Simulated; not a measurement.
## Run report: Na4SiH4Cl4, single-point calculation (part 1 of 2)

- system: Na4SiH4Cl4 (slab, 26 atoms in the cell)
- method: DFT PBE+D3(BJ), scalar-relativistic, plane waves, PAW, no spin polarisation

The structure derives from an entry of the Crystallography Open Database. It belongs to a series of runs on one base structure; here: the whole at its places in the relaxed adsorbed structure.

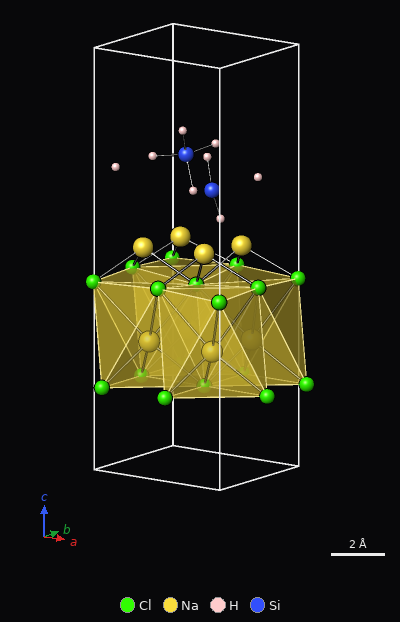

Figure 1. The structure (polyhedral view of the cell of the calculation, with the vacuum cut short, seen slightly off an axis; polyhedra are completed across the faces of the cell).

The input
```yaml
crystal:
  lattice:
    - [7.8849376734, 0.0, 0.0]
    - [-3.9424688367, 6.8285563324, 0.0]
    - [0.0, 0.0, 25.2373184884]
  atoms:
    - { symbol: Cl, position: [0.1666666667, 0.3333333333, 0.316990888] }
    - { symbol: Cl, position: [0.1666666667, 0.8333333333, 0.316990888] }
    - { symbol: Cl, position: [0.6666666667, 0.3333333333, 0.316990888] }
    - { symbol: Cl, position: [0.6666666667, 0.8333333333, 0.316990888] }
    - { symbol: Na, position: [0.3333333333, 0.1666666667, 0.3807657366] }
    - { symbol: Na, position: [0.3333333333, 0.6666666667, 0.3807657366] }
    - { symbol: Na, position: [0.8333333333, 0.1666666667, 0.3807657366] }
    - { symbol: Na, position: [0.8333333333, 0.6666666667, 0.3807657366] }
    - { symbol: Cl, position: [0.4994906027, 0.4977854785, 0.4601897998] }
    - { symbol: Cl, position: [0.5052144227, 0.006244042, 0.4721366641] }
    - { symbol: Cl, position: [-0.0053084098, 0.4947067599, 0.4711892283] }
    - { symbol: Cl, position: [-0.0078889457, 0.0028442788, 0.4668651786] }
    - { symbol: Na, position: [0.6588565038, 0.3432972796, 0.5180883235] }
    - { symbol: Na, position: [0.6584116188, 0.8177351726, 0.5133734092] }
    - { symbol: Na, position: [0.1783600576, 0.3368276441, 0.5129897869] }
    - { symbol: Na, position: [0.1612373623, 0.8368816323, 0.510447485] }
    - { symbol: H, position: [0.3515831934, 0.9792641916, 0.6533149983] }
    - { symbol: Si, position: [0.2512887949, 0.7643134743, 0.6414853571] }
    - { symbol: H, position: [0.0353980422, 0.6852654173, 0.6350458474] }
    - { symbol: H, position: [0.326703004, 0.7352298442, 0.5894439184] }
    - { symbol: H, position: [0.293598204, 0.6550060277, 0.6829551772] }
    - { symbol: H, position: [0.7451610659, 0.8891278308, 0.6176693214] }
    - { symbol: Si, position: [0.872066265, 1.1043726288, 0.6305126671] }
    - { symbol: H, position: [1.0780544948, 1.1487819112, 0.63938641] }
    - { symbol: H, position: [0.8689695626, 1.2166822707, 0.5828460161] }
    - { symbol: H, position: [0.795827774, 1.1654307231, 0.6767621939] }
basis:
  ecutwfc: 420
kpoints:
  mp_grid: { grid: [2, 2, 1] }
hamiltonian:
  xc: pbe
  dispersion: d3bj
scf:
  occupations: { method: gaussian, width: 0.05 }
output:
  forces: true
  eigenvalues: true
  write_density: true
  volumetric_format: npy
efield:
  axis: 3
  dipole_correction: true
  ramp_width: 0.04
```

Command:
```bash
dft run input.yaml --threads 4 --pin off --max-ram 12288MiB --backend cpu --events-out ev --progress --plain --runs-dir out
```

Output
```
Engine: dft, x86_64-unknown-linux-gnu
Pseudopotentials: kind: paw
Pseudopotential: Cl, paw, valence charge 7, recommended cutoff 420 eV (normal), Cl.paw
Pseudopotential: Na, paw, valence charge 9, recommended cutoff 420 eV (normal), Na.paw
Pseudopotential: H, paw, valence charge 1, recommended cutoff 420 eV (normal), H.paw
Pseudopotential: Si, paw, valence charge 4, recommended cutoff 420 eV (normal), Si.paw
Functional definition: PBE
  parameter kappa = 0.804
  parameter beta = 0.06672455060314922
  exchange = pbe_x(kappa = kappa, mu = beta*pi^2/3)
  correlation = pbe_c(beta = beta)
Crystal: 26 atoms, lattice volume = 1358.846 Å³
Basis set: ecut = 420 eV, 26623 PW (Γ), exchange–correlation on 108×108×360 points (8 copies of the dense FFT grid, shifted against one another)
Bands: 98, of which v1, the nominal top of the filled ones, is band 72 counted from 1 (71 counted from 0)
Symmetry: 1 space group operations
Space group: P1 (ITA 1), of the structure as read, at distance tolerance 1.1e-4 Å
k-points: 4
Non-local potential: Cl, projectors of the file, l = 0: 2, l = 1: 2, l = 2: 2
Non-local potential: Na, projectors of the file, l = 0: 3, l = 1: 2, l = 2: 1
Non-local potential: H, projectors of the file, l = 0: 2, l = 1: 1
Non-local potential: Si, projectors of the file, l = 0: 2, l = 1: 2, l = 2: 2
PAW form: soft (Blöchl's): semilocal exchange-correlation on the pseudo side does not see the compensation charge
PAW one-centre angular grid: Cl, 110 points (default); XC on 64 Gauss nodes
PAW one-centre angular grid: Na, 110 points (default); XC on 64 Gauss nodes
PAW one-centre angular grid: H, 110 points (default); XC on 64 Gauss nodes
PAW one-centre angular grid: Si, 110 points (default); XC on 64 Gauss nodes
Initial density: superposition of atomic densities (neutral atoms: chi_scale 0, normalization atom), corrected by the library's trained network
Initial wavefunctions: pseudopotential atomic-orbital guess
Functional: x = pbe(κ = 0.804, μ = 0.2195149727645171), c = pbe(β = 0.06672455060314922)
SCF iter   1: F=—  HF=-21950.302091 eV  |F-HF|=—  |Δ(HF+E_count)|=         —  Δρ=5.55e-3  dr2=7.00e0  ethr=1.77e-3  p=1.133 e·Å  D=1.51e-1 V/Å  ΔV_dip=-3.81 eV  dr2_dipole=3.52e0  V_vac-E_F(+/−)=3.74/7.55 eV  ⟨swp⟩=8.0  Hψ=1860  notcnv=0  defer=58
efield: sawtooth ramp at fractional position 0.9800 (placed from the atoms, in the widest stretch of the axis that holds none; the zero of the levels goes with the place), width 0.0400; the density the first Hamiltonian is built on has a dipole p = 1.133 e·Å; the dipole correction subtracts the counter field D = 1.51e-1 V/Å, which shifts the + side's vacuum level by -3.81 eV against the − side's; the planar-averaged density in the ramp window peaks in size at 4.9e-6 e/Å³
preconditioner: auto → Resta (q_TF=auto, 1.877 Å⁻¹)  ε∞=1.9  [insulator: Δε(μ)=1.335 eV  Ē_g=8.946 eV  σ=0.050 eV  W_gap=1.00  n_scr=152 (ndim 8)  ℏωp=8.5 eV  f_vac=0.579  D(μ)=0.00/eV (n_scr^D=0)  ε∞_Penn≈1.9  vacuum switching on, ρ_ref=5.8e-3 e/Å³]
SCF iter   2: F=—  HF=-21986.279683 eV  |F-HF|=—  |Δ(HF+E_count)|=    3.60e1  Δρ=9.26e-2  dr2=2.96e3  ethr=1.77e-3  p=3.186 e·Å  D=4.24e-1 V/Å  ΔV_dip=-10.71 eV  dr2_dipole=1.98e3  V_vac-E_F(+/−)=-1.14/9.57 eV  ⟨swp⟩=4.5  Hψ=694  notcnv=0  defer=81  recentre
preconditioner: auto → LDOS  [insulator: Δε(μ)=0.057 eV  Ē_g=6.805 eV  σ=0.050 eV  W_gap=0.53  n_scr=152 (ndim 8)  ℏωp=8.3 eV  f_vac=0.584  D(μ)=40.56/eV (n_scr^D=264)  ε∞_Penn≈2.5  β→1.0]
SCF iter   3: F=—  HF=-21950.192486 eV  |F-HF|=—  |Δ(HF+E_count)|=    3.61e1  Δρ=5.20e-3  dr2=6.71e0  ethr=1.77e-3  p=1.168 e·Å  D=1.56e-1 V/Å  ΔV_dip=-3.93 eV  dr2_dipole=3.39e0  V_vac-E_F(+/−)=3.69/7.62 eV  ⟨swp⟩=3.5  Hψ=648  notcnv=0  defer=64
SCF iter   4: F=—  HF=-21949.933352 eV  |F-HF|=—  |Δ(HF+E_count)|=   2.59e-1  Δρ=4.91e-3  dr2=6.16e0  ethr=1.77e-3  p=1.199 e·Å  D=1.60e-1 V/Å  ΔV_dip=-4.03 eV  dr2_dipole=3.24e0  V_vac-E_F(+/−)=3.72/7.75 eV  ⟨swp⟩=1.0  Hψ=452  notcnv=0  defer=64
SCF iter   5: F=—  HF=-21949.336154 eV  |F-HF|=—  |Δ(HF+E_count)|=   5.97e-1  Δρ=4.16e-3  dr2=4.97e0  ethr=1.77e-3  p=1.336 e·Å  D=1.78e-1 V/Å  ΔV_dip=-4.49 eV  dr2_dipole=2.79e0  V_vac-E_F(+/−)=3.57/8.06 eV  ⟨swp⟩=1.2  Hψ=419  notcnv=0  defer=66
SCF iter   6: F=—  HF=-21948.948056 eV  |F-HF|=—  |Δ(HF+E_count)|=   3.88e-1  Δρ=3.11e-3  dr2=1.01e0  ethr=1.77e-3  p=1.552 e·Å  D=2.07e-1 V/Å  ΔV_dip=-5.21 eV  dr2_dipole=2.52e-2  V_vac-E_F(+/−)=3.13/8.35 eV  ⟨swp⟩=1.8  Hψ=366  notcnv=0  defer=70
SCF iter   7: F=—  HF=-21948.964295 eV  |F-HF|=—  |Δ(HF+E_count)|=   1.62e-2  Δρ=3.47e-3  dr2=1.39e0  ethr=7.01e-4  p=1.579 e·Å  D=2.10e-1 V/Å  ΔV_dip=-5.31 eV  dr2_dipole=1.13e-1  V_vac-E_F(+/−)=3.07/8.38 eV  ⟨swp⟩=2.5  Hψ=473  notcnv=0  defer=76
SCF iter   8: F=—  HF=-21948.896903 eV  |F-HF|=—  |Δ(HF+E_count)|=   6.74e-2  Δρ=1.88e-3  dr2=3.42e-1  ethr=7.01e-4  p=1.510 e·Å  D=2.01e-1 V/Å  ΔV_dip=-5.08 eV  dr2_dipole=1.43e-2  V_vac-E_F(+/−)=3.28/8.36 eV  ⟨swp⟩=2.0  Hψ=330  notcnv=0  defer=76
SCF iter   9: F=—  HF=-21948.900157 eV  |F-HF|=—  |Δ(HF+E_count)|=   3.25e-3  Δρ=1.29e-3  dr2=6.41e-1  ethr=2.38e-4  p=1.508 e·Å  D=2.01e-1 V/Å  ΔV_dip=-5.07 eV  dr2_dipole=4.72e-1  V_vac-E_F(+/−)=3.26/8.33 eV  ⟨swp⟩=2.0  Hψ=494  notcnv=0  defer=76  recentre
SCF iter  10: F=—  HF=-21948.863450 eV  |F-HF|=—  |Δ(HF+E_count)|=   3.67e-2  Δρ=1.27e-3  dr2=3.24e-1  ethr=2.38e-4  p=1.566 e·Å  D=2.09e-1 V/Å  ΔV_dip=-5.26 eV  dr2_dipole=2.51e-1  V_vac-E_F(+/−)=3.08/8.34 eV  ⟨swp⟩=2.0  Hψ=359  notcnv=0  defer=76
SCF iter  11: F=—  HF=-21948.841968 eV  |F-HF|=—  |Δ(HF+E_count)|=   2.15e-2  Δρ=1.10e-3  dr2=1.70e-1  ethr=2.25e-4  p=1.638 e·Å  D=2.18e-1 V/Å  ΔV_dip=-5.50 eV  dr2_dipole=1.33e-1  V_vac-E_F(+/−)=2.86/8.36 eV  ⟨swp⟩=2.0  Hψ=469  notcnv=0  defer=77
SCF iter  12: F=—  HF=-21948.838401 eV  |F-HF|=—  |Δ(HF+E_count)|=   3.57e-3  Δρ=1.74e-3  dr2=6.62e-1  ethr=1.18e-4  p=1.811 e·Å  D=2.41e-1 V/Å  ΔV_dip=-6.09 eV  dr2_dipole=3.20e-1  V_vac-E_F(+/−)=2.30/8.39 eV  ⟨swp⟩=2.5  Hψ=425  notcnv=0  defer=77  recentre
SCF iter  13: F=—  HF=-21948.823801 eV  |F-HF|=—  |Δ(HF+E_count)|=   1.46e-2  Δρ=1.06e-3  dr2=2.12e-1  ethr=1.18e-4  p=1.919 e·Å  D=2.56e-1 V/Å  ΔV_dip=-6.45 eV  dr2_dipole=8.35e-2  V_vac-E_F(+/−)=2.00/8.45 eV  ⟨swp⟩=2.5  Hψ=407  notcnv=0  defer=75
SCF iter  14: F=—  HF=-21948.818349 eV  |F-HF|=—  |Δ(HF+E_count)|=   5.45e-3  Δρ=5.91e-4  dr2=7.00e-2  ethr=1.18e-4  p=1.916 e·Å  D=2.55e-1 V/Å  ΔV_dip=-6.44 eV  dr2_dipole=2.79e-2  V_vac-E_F(+/−)=2.00/8.44 eV  ⟨swp⟩=1.5  Hψ=392  notcnv=0  defer=75
SCF iter  15: F=—  HF=-21948.817189 eV  |F-HF|=—  |Δ(HF+E_count)|=   1.16e-3  Δρ=3.43e-4  dr2=2.60e-2  ethr=4.86e-5  p=1.901 e·Å  D=2.53e-1 V/Å  ΔV_dip=-6.39 eV  dr2_dipole=1.16e-2  V_vac-E_F(+/−)=2.03/8.42 eV  ⟨swp⟩=1.0  Hψ=317  notcnv=0  defer=75
SCF iter  16: F=—  HF=-21948.816757 eV  |F-HF|=—  |Δ(HF+E_count)|=   4.32e-4  Δρ=1.60e-4  dr2=5.85e-3  ethr=1.80e-5  p=1.905 e·Å  D=2.54e-1 V/Å  ΔV_dip=-6.40 eV  dr2_dipole=2.76e-3  V_vac-E_F(+/−)=2.02/8.42 eV  ⟨swp⟩=1.0  Hψ=317  notcnv=0  defer=75
SCF iter  17: F=—  HF=-21948.816615 eV  |F-HF|=—  |Δ(HF+E_count)|=   1.42e-4  Δρ=3.45e-5  dr2=1.15e-4  ethr=4.06e-6  p=1.910 e·Å  D=2.54e-1 V/Å  ΔV_dip=-6.42 eV  dr2_dipole=5.04e-5  V_vac-E_F(+/−)=2.01/8.43 eV  ⟨swp⟩=1.5  Hψ=333  notcnv=0  defer=75
SCF iter  18: F=—  HF=-21948.816609 eV  |F-HF|=—  |Δ(HF+E_count)|=   6.30e-6  Δρ=1.55e-5  dr2=3.64e-5  ethr=8.01e-8  p=1.911 e·Å  D=2.55e-1 V/Å  ΔV_dip=-6.42 eV  dr2_dipole=1.39e-5  V_vac-E_F(+/−)=2.00/8.43 eV  ⟨swp⟩=2.0  Hψ=415  notcnv=0  defer=75
SCF iter  19: F=—  HF=-21948.816916 eV  |F-HF|=—  |Δ(HF+E_count)|=   3.08e-4  Δρ=1.08e-5  dr2=1.90e-5  ethr=2.53e-8  p=1.911 e·Å  D=2.55e-1 V/Å  ΔV_dip=-6.42 eV  dr2_dipole=7.61e-6  V_vac-E_F(+/−)=2.00/8.43 eV  ⟨swp⟩=1.8  Hψ=394  notcnv=0  defer=75
SCF iter  20: F=—  HF=-21948.816917 eV  |F-HF|=—  |Δ(HF+E_count)|=   5.78e-7  Δρ=3.57e-6  dr2=1.32e-6  ethr=1.32e-8  p=1.912 e·Å  D=2.55e-1 V/Å  ΔV_dip=-6.42 eV  dr2_dipole=4.64e-7  V_vac-E_F(+/−)=2.00/8.43 eV  ⟨swp⟩=1.8  Hψ=320  notcnv=0  defer=75
SCF iter  21: F=—  HF=-21948.816917 eV  |F-HF|=—  |Δ(HF+E_count)|=   2.07e-7  Δρ=1.52e-6  dr2=1.29e-7  ethr=9.17e-10  p=1.912 e·Å  D=2.55e-1 V/Å  ΔV_dip=-6.42 eV  dr2_dipole=2.89e-8  V_vac-E_F(+/−)=2.00/8.43 eV  ⟨swp⟩=2.0  Hψ=428  notcnv=0  defer=75
SCF iter  22: F=-21948.816917 eV  HF=-21948.816917 eV  |F-HF|=1.05e-8  |Δ(HF+E_count)|=   5.69e-8  Δρ=7.91e-7  dr2=2.07e-8  ethr=6.94e-11  p=1.912 e·Å  D=2.55e-1 V/Å  ΔV_dip=-6.42 eV  dr2_dipole=1.82e-10  V_vac-E_F(+/−)=2.00/8.43 eV  ⟨swp⟩=21.2  Hψ=2612  notcnv=0
SCF 1 converged in 22 iterations: F = -21948.816917 eV  dr2 = 2.07e-8
  greatest PAW one-centre occupation: 0.999 electrons in one spin orbital (limit 2), on the Na atom at site 15 (counted from 0), in its partial waves of l = 0
```

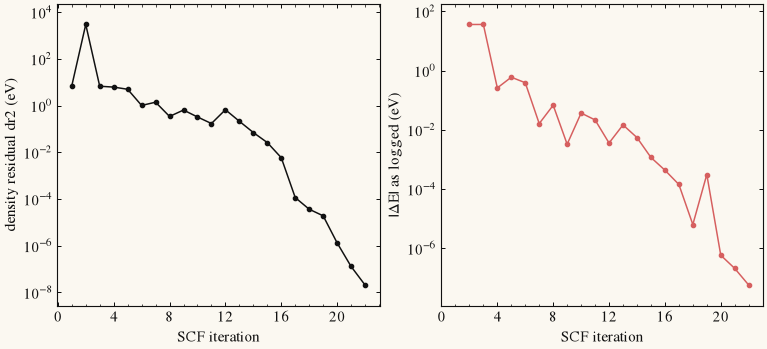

Figure 2. Convergence of the self-consistent field: density residual dr2 and size of the energy change against the SCF iteration. The residual falls unevenly and jumps up by a factor of two or more 2 times on the way down.

```
SCF converged after 22 iterations
Free energy (F): -21948.816917 eV
Harris-Foulkes:  -21948.816917 eV  (|F-HF|=1.05e-8)
Internal energy: -21948.800550 eV  (E = F + TS)
E sigma→0 (E₀):  -21948.808733 eV
Entropy (-TS):   -0.016368 eV (-0.630 meV/atom)
Fermi energy:    -1.885886 eV
Dipole field:    D = 0.254555 V/Å  (p = 1.911573 e·Å, saw-weighted, corrected)
Work function:   Φ+ = 2.0036 eV   Φ− = 8.4279 eV
Levels:          The Fermi level and band energies are counted from a zero that moves with the ramp; work functions are not
--- Per-component energies (eV) ---
  E_band       = -2743.326963
  E_kinetic    = 2442.945675
  E_local      = -77845.581385  (includes V_loc(G=0)·N_el)
  E_nonlocal   = 1214.367251
  E_hartree    = 36629.966223
  E_xc         = -1350.454084
  E_vxc        = -1561.405618  (∫ρ·V_xc dr)
  E_paw        = -8409.292675  (= ΣΔE_a)
  E_vpaw       = -303.279914  (= ΣTr[D̂ρ^β])
  E_aug_tail   = -0.009341  (compensation charges beyond the density's cutoff)
  E_efield     = 0.243301  (sawtooth field / dipole correction)
  E_vefield    = 49.700753  (∫n·V_field dr)
  E_ewald      = 25371.803105
  E_disp       = -2.788620  (pairwise vdW)
  E_smearing   = -0.016368  (= −TS)
  E_closure    = 0.000000  (closes the sum)
  Σ components = -21948.816917   (vs F -21948.816917, Δ=0.00e0)
```

Cost: the PBE+D3(BJ) single point behind this (26 atoms in its input) took 11 s on 4 threads of Intel Xeon Platinum 8488C (Sapphire Rapids), with a peak memory of 2.8 GiB. The host was shared, so the time is rough. The program was a development build.
